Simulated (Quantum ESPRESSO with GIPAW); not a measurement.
# ReH4NO4: NMR parameters from first principles

Aim: the magnetic shielding of every site in ReH4NO4.

Method: DFT, PBEsol, plane-wave PAW (pslibrary 1.0.0 recipes), scalar-relativistic, GIPAW; a patched development version of the program, in Quantum ESPRESSO with GIPAW 8.0dev (patched build).

## 1. The structure

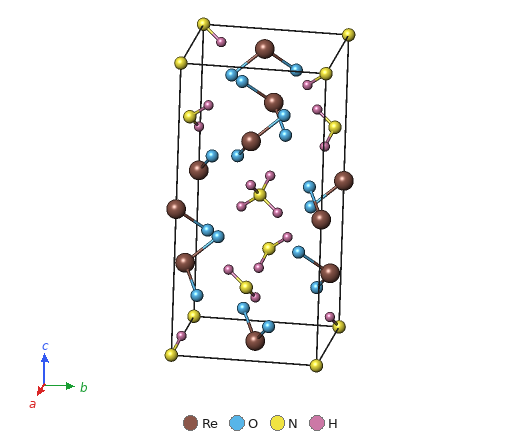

The starting structure, seen slightly off an axis (rhenium brown, oxygen blue, nitrogen yellow, hydrogen pink). This picture shows the conventional cell, with its axes. Bonds to atoms that aren't drawn are left out. Some periodic images of atoms are drawn too.

The cell is an entry of the Crystallography Open Database.

This structure had its atoms relaxed beforehand (DFT, PBEsol, plane-wave PAW (pslibrary 1.0.0 recipes), Quantum ESPRESSO with GIPAW), starting from the database entry, since shieldings follow bond lengths closely.

## 2. Self-consistent run

GIPAW is a response on top of the ground state, so the wavefunctions come first. Their errors pass straight into the induced current, hence the tight threshold. No empty states are asked for: the response is solved without them. The mesh has a spacing of 0.50 Å⁻¹ at most, and the FFT grid is set by hand so that the symmetry maps it on itself, as gipaw.x requires. The PAW files were made with ld1.x from the pslibrary 1.0.0 recipes, with GIPAW reconstruction switched on.

scf.in reads:

```
&control
  calculation = 'scf'
  prefix = 'x'
  outdir = './tmp/'
  pseudo_dir = './'
/
&system
  ibrav = 0
  nat = 20
  ntyp = 4
  ecutwfc = 60
  ecutrho = 360
  nbnd = 48
  nr1 = 96
  nr2 = 96
  nr3 = 96
/
&electrons
  conv_thr = 1.0d-10
  mixing_beta = 0.7
  electron_maxstep = 100
/
ATOMIC_SPECIES
  Re 186.207 Re.pbesol-spn-kjpaw_psl.1.0.0-gipaw.UPF
  O 15.999 O.pbesol-n-kjpaw_psl.1.0.0-gipaw.UPF
  N 14.007 N.pbesol-n-kjpaw_psl.1.0.0-gipaw.UPF
  H 1.008 H.pbesol-kjpaw_psl.1.0.0-gipaw.UPF
CELL_PARAMETERS angstrom
  -3.00046000 3.00046000 6.19945000
  3.00046000 -3.00046000 6.19945000
  3.00046000 3.00046000 -6.19945000
ATOMIC_POSITIONS crystal
  Re 0.50000000 0.50000000 -0.00000000
  Re 0.25000000 0.75000000 0.50000000
  O 0.53459784 0.71172922 0.58509778
  O 0.69950006 0.78459784 0.32286862
  O 0.12663144 0.94950006 0.41490222
  O 0.46172922 0.37663144 0.67713138
  O 0.21540216 0.53827078 0.91490222
  O 0.05049994 0.46540216 0.17713138
  O 0.62336856 0.30049994 0.08509778
  O 0.28827078 0.87336856 0.82286862
  N -0.00000000 -0.00000000 -0.00000000
  N 0.75000000 0.25000000 0.50000000
  H 0.65403198 0.33226615 0.58616640
  H 0.81786557 0.90403198 0.82176583
  H 0.74609975 0.06786557 0.41383360
  H 0.08226615 0.99609975 0.17823417
  H 0.09596802 0.91773385 0.91383360
  H 0.93213443 0.34596802 0.67823417
  H 0.00390025 0.18213443 0.08616640
  H 0.66773385 0.25390025 0.32176583
K_POINTS automatic
  3 3 3 0 0 0
```

The run is started by

```
$ mpirun -np 4 pw.x -nk 4 -in scf.in > scf.out
```

The log of the run:

```text
[...]
as large as its charge; the limit is 4.5
     Functions over the limit replaced by smooth ones with the moment of the charge, as mend_augmentation asks: 2
     This moves results (see INPUT_PW). Waves and levels in the save fit builds from 8.0dev_s219 on
     using ibrav=0 with symmetry is DISCOURAGED, use correct ibrav instead

     bravais-lattice index     =            0
     lattice parameter (alat)  =      14.1967  a.u.
     unit-cell volume          =    1506.5565 (a.u.)^3
     number of atoms/cell      =           20
     number of atomic types    =            4
     number of electrons       =        96.00
     number of Kohn-Sham states=           48
     kinetic-energy cutoff     =      60.0000  Ry
     charge density cutoff     =     360.0000  Ry
     scf convergence threshold =      1.0E-10
     mixing beta               =       0.7000
     number of iterations used =            8  plain     mixing
     Exchange-correlation= SLA-PW-PSX-PSC
                           (   1   4  10   8   0   0   0)
[...]
Re               15.00   186.20700     Re( 1.00)
     O                 6.00    15.99900     O ( 1.00)
     N                 5.00    14.00700     N ( 1.00)
     H                 1.00     1.00800     H ( 1.00)

      8 Sym. Ops., with inversion, found ( 4 have fractional translation)
[...]
number of k points=     6
[...]
Dense  grid:   173699 G-vectors     FFT dimensions: (  96,  96,  96)

     Smooth grid:    94457 G-vectors     FFT dimensions: (  72,  72,  72)

     Check: negative core charge=   -0.000004

     Initial potential from superposition of free atoms

     starting charge      95.9993, renormalised to      96.0000
     Starting wfcs are   68 randomized atomic wfcs

     Self-consistent Calculation

     iteration #  1     ecut=    60.00 Ry     beta= 0.70
     Davidson diagonalization with overlap
     ethr =  1.00E-02,  avg # of iterations =  2.0

     total energy              =   -1962.58844540 Ry
     estimated scf accuracy    <       6.28315158 Ry

     iteration #  2     ecut=    60.00 Ry     beta= 0.70
     Davidson diagonalization with overlap
     ethr =  6.54E-03,  avg # of iterations = 10.2

     total energy              =   -1963.86461606 Ry
     estimated scf accuracy    <      21.41223987 Ry

     iteration #  3     ecut=    60.00 Ry     beta= 0.70
     Davidson diagonalization with overlap
     ethr =  6.54E-03,  avg # of iterations =  6.7

     total energy              =   -1965.66939648 Ry
     estimated scf accuracy    <       1.37400334 Ry

[...]
c_bands:  1 eigenvalues not converged
[...]
total energy              =   -1966.63109012 Ry
[...]
iteration # 46     ecut=    60.00 Ry     beta= 0.70
     Davidson diagonalization with overlap
     ethr =  5.10E-13,  avg # of iterations =  5.8

     total energy              =   -1966.63109012 Ry
     estimated scf accuracy    <          5.8E-10 Ry

     iteration # 47     ecut=    60.00 Ry     beta= 0.70
     Davidson diagonalization with overlap
     ethr =  5.10E-13,  avg # of iterations =  6.8

     End of self-consistent calculation
     [one-electron energies left out]

!    total energy              =   -1966.63109012 Ry
     total all-electron energy =    -68179.518050 Ry
     estimated scf accuracy    <          1.6E-11 Ry

     The total energy is the sum of the following terms:
     one-electron contribution =    -412.21221137 Ry
     hartree contribution      =     240.19808724 Ry
     xc contribution           =    -153.72905558 Ry
     ewald contribution        =    -328.28662738 Ry
     one-center paw contrib.   =   -1312.60128304 Ry

     convergence has been achieved in  47 iterations
[...]
JOB DONE.
```

It took 4.4 min on 4 MPI ranks of Arm Neoverse V2, shared host; peak memory 1.5 GiB.

It converged in 47 cycles to an estimated accuracy of 2e-11 Ry, on 6 irreducible k-points.

(Continued in part 2 of 2.)

[Banner, clock, file and message-heading lines were taken out of the pw.x and gipaw.x logs.]

[Logs are printed without paths, hosts, clocks, repeated set-up lines and the standing remarks that a program may print on its own settings, such as how far it seeks lower states.]

[Hosts, paths, dates, database ids (printed as entryN), source tags and the programs' standing remarks are cut or masked in the printed files.]

[Where no reference line passes its bar on scatter, no shift is given, so a measured shift of this compound may stand uncompared.]
